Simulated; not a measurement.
# ZnS (F-43m): Li_Zn, q = −1, part 2 of 2

How does the lattice of ZnS (F-43m) respond to Li_Zn at charge −1, and which states lie at the filling edge? The model is a cell of 54 host atoms with 1 Zn taken out and 1 Li put in.

Plane-wave PAW DFT, r2SCAN; relaxation and single points of a defect supercell at fixed charge in a uniform background.

So far: The starting structure; Relaxation, r2SCAN.

**3. Single point on the relaxed structure**

Level of this step: plane-wave PAW DFT, r2SCAN; single point of a charged defect supercell on the structure relaxed with r2SCAN; PAW set soft_1.

The relaxed structure is kept and the sampling changed to a 2×2×2 shifted mesh. This run also reports how far each state near the gap is spread.

The sampling is now a 2×2×2 shifted mesh.

Input file qm1.point/input.yaml:

```yaml
crystal:
  checkpoint: "../qm1.relax.run"
  host: checkpoint
total_charge: -1
basis:
  ecutwfc: 500
  xc_grid: 2
hamiltonian:
  xc: r2scan
  pseudopotentials: { kind: paw, paw: { folder: soft_1 } }
kpoints:
  mp_grid: { grid: [2, 2, 2], shift: [0.5, 0.5, 0.5] }
scf:
  occupations: { method: fermi_dirac, width: 0.01 }
  max_iter: 60
output:
  forces: true
  eigenvalues: true
  charged_corrections:
    epsilon: 6.09
    static_epsilon: 9.21
    defect_position: [0.666667, 0.333333, 0.666667]
  eigenstates: { localisation: true }
  populations: true
  band_densities: [{ bands: [v1, v1] }, { bands: [c1, c1] }]
  write_density: true
  write_potential: true
  volumetric_format: npy
checkpoint:
  read: "../qm1.relax.run"
  write: "../qm1.point.run"
  compress: false
  write_wavefunctions: false
  write_every: 100000
```

The run is started by

```
$ dft run input.yaml --threads 4 --pin off --max-ram 15073MiB --backend cpu --events-out ev --progress --plain --runs-dir out
```

Numbers of over 12 decimals in the logs are rounded to 6 here.

The log of the run:

```text
[...]
crystal.checkpoint: the structure is that of <dir>, a `relax` run, at its step 4: its result, under r2scan at a charge of -1 e; 54 atoms read, 0 with a starting moment; crystal.structure_sha256 for this input is
[...]
Crystal: 54 atoms, lattice volume = 1057.178 Å³
Basis set: ecut = 500 eV, 26813 PW (Γ), exchange–correlation on 180×180×180 points (8 copies of the dense FFT grid, shifted against one another)
Bands: 293, of which v1, the nominal top of the filled ones, is band 239 counted from 1 (238 counted from 0)
Symmetry: 1 space group operations
[...]
k-points: 4 of 8 (time reversal used)
[...]
Stability of the state it starts from, as read at its close in the unpolarized treatment: not read negative (Ritz values of 1 − χ₀K, real part plus size of imaginary part, from 1.0 to 1.7, by its mixing steps under no symmetry)
[...]
SCF iter   8: F=-111176.622428 eV  HF=-111176.622428 eV  |F-HF|=2.75e-9  |Δ(HF+E_count)|=   4.90e-8  Δρ=1.77e-6  dr2=2.25e-8  dr2_τ=5.91e-10  ethr=2.09e-11  ⟨swp⟩=28.0  Hψ=12232  notcnv=0
SCF 1 converged in 8 iterations: F = -111176.622428 eV  dr2 = 2.25e-8
[...]
SCF converged after 8 iterations
Free energy (F): -111176.622428 eV
[...]
Internal energy: -111176.622428 eV  (E = F + TS)
E sigma→0 (E₀):  -111176.622428 eV
Fermi energy:    7.017194 eV
[...]
--- Forces (eV/Å), atoms counted from 1 ---
  atom   1  Zn     0.02126747     0.02743722     0.02137749
  atom   2  S     -0.02460431    -0.01969537    -0.02064154
  [... 8 atoms left out ...]
  atom  11  Zn     0.03559795     0.02957299     0.01795805
  [... 10 atoms left out ...]
  atom  22  S     -0.00428940    -0.00356750    -0.00403702
  [... 1 atom left out ...]
  atom  24  S     -0.02747473    -0.02603356     0.04230981
  [... 3 atoms left out ...]
  atom  28  S     -0.03402852     0.04015372    -0.02004221
  [... 11 atoms left out ...]
  atom  40  S      0.03336141    -0.02303707    -0.02256746
  atom  41  Zn     0.01922688     0.02125950     0.02053543
  [... 1 atom left out ...]
  atom  43  Zn     0.02738945     0.02174722     0.02159723
  [... 1 atom left out ...]
  atom  45  Zn     0.02643867     0.01763243     0.02951752
  [... 1 atom left out ...]
  atom  47  Li    -0.00412180    -0.00754812    -0.00785285
  [... 5 atoms left out ...]
  atom  53  Zn     0.02383154     0.03083746     0.02368494
  [... 1 atom left out ...]
  max |Σ_I F_I| component: 9.61e-4 eV/Å
--- Charged-cell corrections in eV (Makov–Payne, q = -1.000 e, ε = 6.090 of the electrons, 9.210 with the ions) ---
[...]
E_corr1          = +0.335193  (monopole, q²α_M/2εL)
  F Makov-Payne    = n/a  (the rows are of the electrons' constant alone; dft place-levels tells what screens the charge)
[...]
--- Band table (eV) ---
[...]
[... further k-points left out ...]
--- Löwdin populations: 54 sites ---
  site symbol       q [e]
     0     Zn     10.6802
     1      S      7.1426
  [... 8 atoms left out ...]
    10     Zn     10.6777
  [... 10 atoms left out ...]
    21      S      7.1402
  [... 1 atom left out ...]
    23      S      7.1417
  [... 3 atoms left out ...]
    27      S      7.1414
  [... 11 atoms left out ...]
    39      S      7.1414
    40     Zn     10.6774
  [... 1 atom left out ...]
    42     Zn     10.6776
  [... 1 atom left out ...]
    44     Zn     10.6773
  [... 1 atom left out ...]
    46     Li      2.4203
  [... 5 atoms left out ...]
    52     Zn     10.6775
  [... 1 atom left out ...]
  spilling = 0.010597 (of n_electrons = 478.000000)
--- Band densities, each state counted as filled ---
  window                                       electrons  max residual (eV)  cut levels
  bands: [v1, v1]                               2.000000             2.9e-9           1
  bands: [c1, c1]                               2.000000             2.9e-4           0
```

It took 2.5 min on 4 threads of Arm Neoverse V2, shared host; peak memory 7 GiB.

Under r2SCAN at a 2×2×2 shifted mesh the largest force component on this structure is 0.04 eV/Å.

From eigenstates.tsv, first k-point; energies on the run's zero. The participation number counts the atoms that a state is spread over, of 54; bands count from 0.

| spin | band | energy (eV) | occupation | participation | largest share on | share |
| --- | --- | --- | --- | --- | --- | --- |
| both | 233 | 4.816 | 2.00 | 29.8 | S24 | 0.09 |
| both | 234 | 4.980 | 2.00 | 18.8 | S22 | 0.17 |
| both | 235 | 5.004 | 2.00 | 35.5 | S40 | 0.08 |
| both | 236 | 5.005 | 2.00 | 35.4 | S24 | 0.07 |
| both | 237 | 5.411 | 2.00 | 35.5 | S40 | 0.07 |
| both | 238 | 5.412 | 2.00 | 35.5 | S24 | 0.07 |
| both | 239 | 8.616 | 0.00 | 51.1 | Zn1 | 0.03 |
| both | 240 | 9.321 | 0.00 | 46.8 | Zn3 | 0.03 |
| both | 241 | 9.508 | 0.00 | 41.2 | Zn21 | 0.06 |
| both | 242 | 9.652 | 0.00 | 50.2 | Zn27 | 0.03 |
| both | 243 | 9.653 | 0.00 | 50.2 | Zn39 | 0.03 |

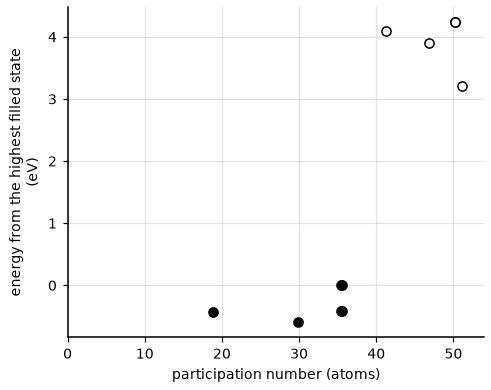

States next to the filling edge at the first k-point: energy against spread. Filled marks are occupied, open marks empty.

Under r2SCAN at the first k-point of a 2×2×2 shifted mesh, the highest filled state is spread over 35 of 54 atoms, and the lowest empty one, 3.20 eV above it, is spread over 51 of 54 atoms.

Löwdin populations of the atoms near the centre, and their excess over far atoms of the same element, which can also hold differences between inequivalent host sites (the log counts sites from 0):

| atom | distance from the centre (Å) | electrons | excess |
| --- | --- | --- | --- |
| Li47 | 0.02 | 2.420 | - |
| S22 | 2.34 | 7.140 | -0.004 |
| S40 | 2.36 | 7.141 | -0.003 |
| S28 | 2.36 | 7.141 | -0.003 |
| S24 | 2.37 | 7.142 | -0.002 |
| Zn11 | 3.78 | 10.678 | -0.002 |
| Zn53 | 3.78 | 10.678 | -0.002 |
| Zn45 | 3.78 | 10.677 | -0.002 |

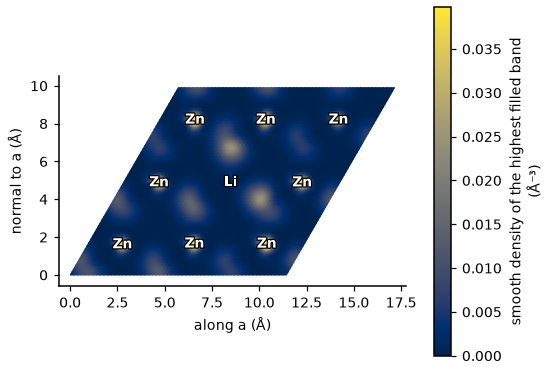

Smooth density of the highest filled band in the ac plane at fractional y = 0.333, through the centre, with atoms of Zn and Li within 0.45 Å of it.

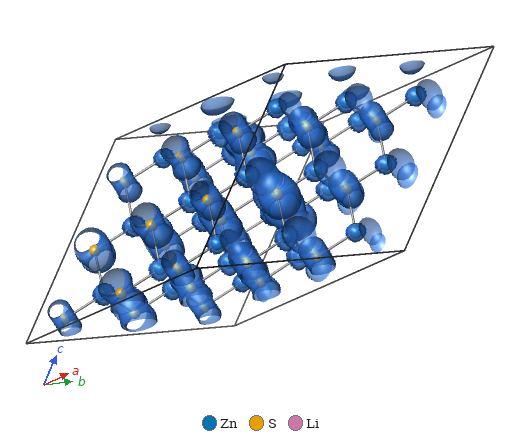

Surface of smooth density of the highest filled band = 0.0039 Å⁻³, which holds about 70 % of the integral of its size.

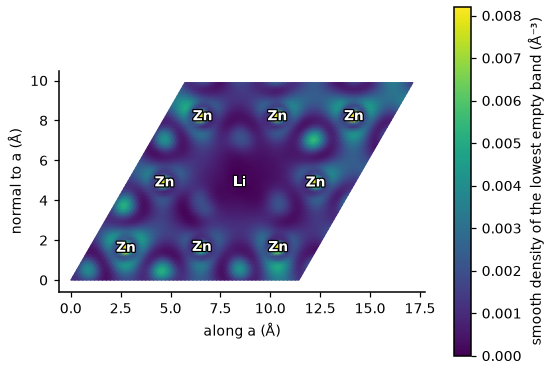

Smooth density of the lowest empty band in the ac plane at fractional y = 0.333, through the centre, with atoms of Zn and Li within 0.45 Å of it.

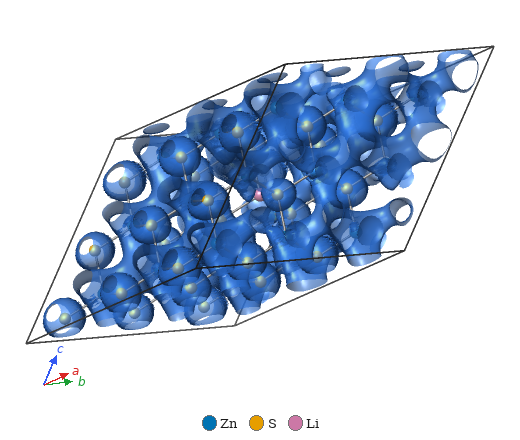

Surface of smooth density of the lowest empty band = 0.0018 Å⁻³, which holds about 70 % of the integral of its size.

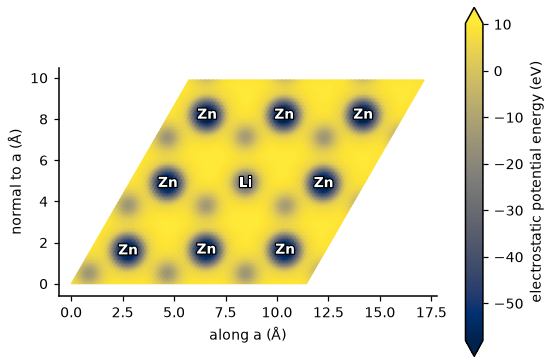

Electrostatic potential energy in the ac plane at fractional y = 0.333, through the centre, with atoms of Zn and Li within 0.45 Å of it. With pseudopotentials it is smooth inside the atoms' cores, unlike the true potential.

From the caveats of place-levels on the r2SCAN run of this state at a 2×2×2 shifted mesh, each cut to its opening words:

- charge −1: it parts from the run at its places by a charge that spreads by about 3.1 Å along one vector (1.6 Å or more is wide), by its potential at epsilon 6.09, taken [...]
- charge −1: its alignment with the host at atomic sites is doubtful: the mean over the far sites moves by +0.0601 eV from their farther parts to their nearer, more than [...]

**4. Summary of results**

- charge: −1
- total moment: none, the run has no spin polarisation
- energy gained in the first finished relaxation of this state as set up: 0.71 eV, from the randomly displaced start
- largest displacement from the ideal sites: 0.05 Å
- neighbours of Li47: S 2.36, S 2.36, S 2.36, S 2.36, Zn 3.77, Zn 3.77, Zn 3.77, Zn 3.79, Zn 3.79, Zn 3.79, Zn 3.79, Zn 3.79, Zn 3.79, Zn 3.80 Å
- move of Li47 off its site: 0.02 Å
- highest filled state at the first k-point: spread over 35 of 54 atoms
- lowest empty state at the first k-point: 3.20 eV above it, spread over 51 of 54 atoms

In words: At charge −1 the cell relaxes by 0.71 eV from its start (a figure that depends in part on that start) in its first finished relaxation; after the last one (r2SCAN) atoms stand up to 0.05 Å from the ideal sites; at the first k-point the highest filled state is spread over 35 of 54 atoms and the lowest empty one lies 3.20 eV above it. place-levels (r2SCAN) holds charge −1 at 0 μB, and puts (0/−1) at 0.08 eV above the valence top, with a gap of 2.70 eV. The energy fell by 0.711 eV from the randomly displaced start; against the sites as typed, Zn11 ends farthest off, by 0.05 Å, once the mean shift is taken out. Against a neutral run at the same places, place-levels reads the difference in charge as wide (3.08 Å where it is widest against the cell, wide from 1.62 Å); the carrier so read can be that of either run. Keep in mind: r2SCAN makes the gap too small and tends to spread out bound carriers.

[Logs are printed without paths, hosts, clocks, repeated set-up lines and the standing remarks that a program may print on its own settings, such as how far it seeks lower states.]

[Hosts, paths, dates, database ids (printed as entryN), source tags and the programs' standing remarks are cut or masked in the printed files.]

[A defect's name tells the site on which it was built; relaxed atoms can leave that site.]

[For some hosts the program warned that the k-mesh of the response run may be too coarse for force constants and the static dielectric constant; such warnings are not shown here.]
